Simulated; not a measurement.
## A series of single points on Bi

System: Bi (R-3m, 2 atoms in the cell).
Method: Kohn-Sham DFT of a periodic cell, PBEsol, all-electron LAPW, scalar-relativistic, no spin polarisation.

The 5 runs differ only in the geometry, by a strain of the cell at fixed fractional positions. Against run 3, the strain is εxy = η. The structure derives from an entry of the Crystallography Open Database.

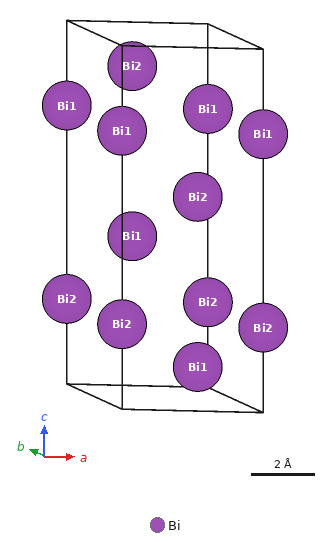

Figure 1. The structure of run 3 (spheres-only view of the cell 3 times as large as that of the calculation, set on its symmetry axes, seen slightly off an axis; atoms are numbered from 1 in the order of the input).

## Input of run 3
```yaml
crystal:
  lattice:
    - [2.2675, 1.3091417354, 3.938]
    - [-2.2675, 1.3091417354, 3.938]
    - [0.0, -2.6182834708, 3.938]
  atoms:
    - { symbol: Bi, position: [0.766, 0.766, 0.766] }
    - { symbol: Bi, position: [0.234, 0.234, 0.234] }
kpoints:
  mp_grid: { grid: [7, 7, 7] }
scf:
  occupations: { method: fermi_dirac, width: 0.05 }
hamiltonian:
  xc: pbesol
  pseudopotentials: { kind: all_electron, lapw: { basis_error: 0.001 } }
output:
  forces: true
  stress: true
  eigenvalues: true
```

Command:
```bash
dft run input.yaml --threads 1 --pin off --max-ram 3072MiB --backend cpu --events-out ev --progress --plain --runs-dir out
```

Run 2 differs from it as follows:
```diff
-    - [2.2675, 1.3091417354, 3.938]
-    - [-2.2675, 1.3091417354, 3.938]
-    - [0.0, -2.6182834708, 3.938]
+    - [2.2544085826, 1.2864667354, 3.938]
+    - [-2.2805914174, 1.3318167354, 3.938]
+    - [0.0261828347, -2.6182834708, 3.938]
```

## Results, with one run withheld

| run | strain parameter η (%) | free energy per atom, from the lowest run given (meV) | pressure (GPa) | gap on the mesh (eV) |
| --- | --- | --- | --- | --- |
| 1 | −2.0000 | 5.57 | −0.26 | 0.00 |
| 2 | −1.0000 | ? | ? | ? |
| 3 | 0.0000 | 0.00 | −0.33 | 0.26 |
| 4 | 1.0000 | 1.42 | −0.31 | 0.11 |
| 5 | 2.0000 | 5.57 | −0.26 | 0.00 |

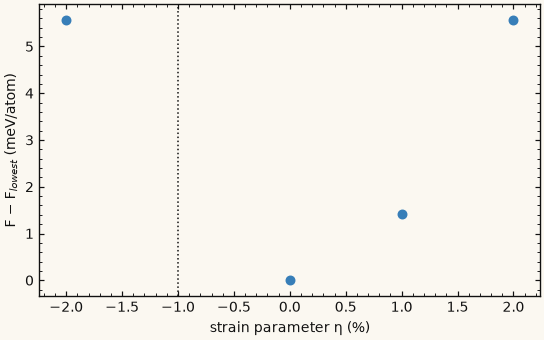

Figure 2. Free energy per atom of the runs given; the dotted line marks run 2.

What should run 2 give?

A quadratic polynomial in the coordinate, fitted to the 4 runs given, misses them by at most 0.02 meV per atom. With x = η − 0.2500, it reads F = 0.099375 + 0.697 x + 1.39 x² (meV per atom). At run 2 it gives 1.40 meV per atom, and the run itself gives 1.42. The fit has its minimum at η = −0.0007 %. The gap on the mesh lies between 0.00 eV (run 1) and 0.26 eV (run 3); run 2 has 0.11 eV. These are gaps of this functional on this mesh, which can miss the band edges; they aren't the measured gap.

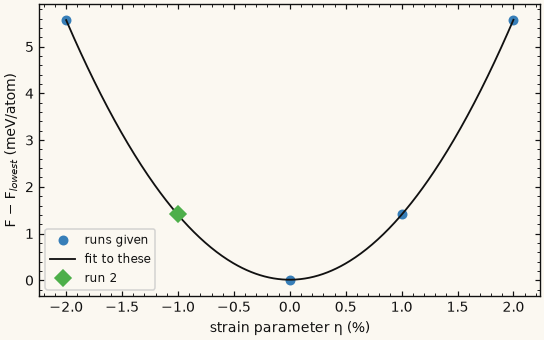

Figure 3. The fit and the withheld run.

## Output, shortened to warnings, some set-up lines, iterations and results (run 2)
```
Basis set: ecut = 217.7260867558733 eV, 527 PW (Γ), exchange–correlation at level 2
Symmetry: 2 space group operations
k-points: 172 of 343
Initial density: superposition of atomic densities (chi_scale 0.1, normalization cell)
[...]
SCF iter   1: F=—  HF=-1171102.952516 eV  |F-HF|=—  |Δ(HF+E_count)|=         —  Δρ=8.85e-3  dr2=4.78e-2  ethr=6.44e-5  ⟨swp⟩=3.0  Hψ=48535  notcnv=0
SCF iter   2: F=—  HF=-1171102.944514 eV  |F-HF|=—  |Δ(HF+E_count)|=   8.00e-3  Δρ=6.14e-3  dr2=2.97e-2  ethr=6.44e-5  ⟨swp⟩=2.0  Hψ=22541  notcnv=0
SCF iter   3: F=—  HF=-1171102.941932 eV  |F-HF|=—  |Δ(HF+E_count)|=   2.58e-3  Δρ=1.75e-3  dr2=2.00e-3  ethr=2.70e-6  ⟨swp⟩=2.0  Hψ=38212  notcnv=0
SCF iter   4: F=—  HF=-1171102.941096 eV  |F-HF|=—  |Δ(HF+E_count)|=         —  Δρ=3.64e-4  dr2=1.31e-4  ethr=2.70e-6  ⟨swp⟩=2.0  Hψ=22538  notcnv=0
SCF iter   5: F=—  HF=-1171102.941120 eV  |F-HF|=—  |Δ(HF+E_count)|=   2.41e-5  Δρ=1.12e-4  dr2=1.30e-5  ethr=1.78e-7  ⟨swp⟩=2.0  Hψ=22538  notcnv=0
SCF iter   6: F=—  HF=-1171102.941120 eV  |F-HF|=—  |Δ(HF+E_count)|=   4.54e-7  Δρ=3.32e-5  dr2=1.22e-6  ethr=1.76e-8  ⟨swp⟩=2.9  Hψ=22864  notcnv=0
SCF iter   7: F=—  HF=-1171102.941121 eV  |F-HF|=—  |Δ(HF+E_count)|=   9.90e-7  Δρ=9.38e-6  dr2=1.10e-7  ethr=1.64e-9  ⟨swp⟩=3.0  Hψ=23074  notcnv=0
SCF iter   8: F=-1171102.941121 eV  HF=-1171102.941121 eV  |F-HF|=2.56e-9  |Δ(HF+E_count)|=   1.32e-7  Δρ=2.61e-6  dr2=5.96e-9  ethr=1.49e-10  ⟨swp⟩=2.8  Hψ=22775  notcnv=0
SCF 1 converged in 8 iterations: F = -1171102.941121 eV  dr2 = 5.96e-9
SCF converged after 8 iterations
Free energy (F): -1171102.941121 eV
Harris-Foulkes:  -1171102.941121 eV  (|F-HF|=2.56e-9)
Internal energy: -1171102.939366 eV  (E = F + TS)
E sigma→0 (E₀):  -1171102.940243 eV
Entropy (-TS):   -0.001755 eV (-0.878 meV/atom)
Fermi energy:    13.149573 eV
--- Per-component energies (eV) ---
  E_band       = -5384.044323
  E_kinetic    = 1355576.084834
  E_xc         = -21299.296870
  E_electrostatic = -2505379.727330  (all electrons and nuclei)
  E_smearing   = -0.001755  (= −TS)
  E_closure    = 0.000000  (closes the sum)
  E_atoms      = -1171094.363200  (free atoms, spherical and without spin; not in F)
  Σ components = -1171102.941121   (vs F -1171102.941121, Δ=0.00e0)
  Basis errors (estimates in eV, not in F): energy 3.9e-4 per atom: plane waves 3.7e-4 (2.1e-4 summed), levels above the bands 6.1e-71, relativity 1.2e-8, radial functions 2.3e-5, core shells 4.6e-8; eigenvalues (radial functions only) 6.1e-7; not estimated: angular momenta, meshes, grids; target …
--- Forces (eV/Å), atoms counted from 1 ---
  atom   1  Bi     0.05811029     0.00093596    -0.13159515
  atom   2  Bi    -0.05811029    -0.00093596     0.13159515
  max |Σ_I F_I| component: 0.00e0 eV/Å
--- Stress (GPa, compression-positive) ---
       -0.254878       0.646222      -0.506612
        0.646222      -0.257632      -0.014321
       -0.506612      -0.014321      -0.429150
  P = ⅓ Tr σ = -0.3139 GPa (-3.139 kbar)
```

Notes: Spin–orbit coupling is left out, which matters for Bi.

Cost: 5 timed runs behind this (PBEsol single point; inputs of 2 atoms) took 24 to 95 s of wall time each (median 81 s), on one thread of Intel Xeon Platinum 8375C (Ice Lake). The hosts were shared, so the times are rough. The program was a development build.
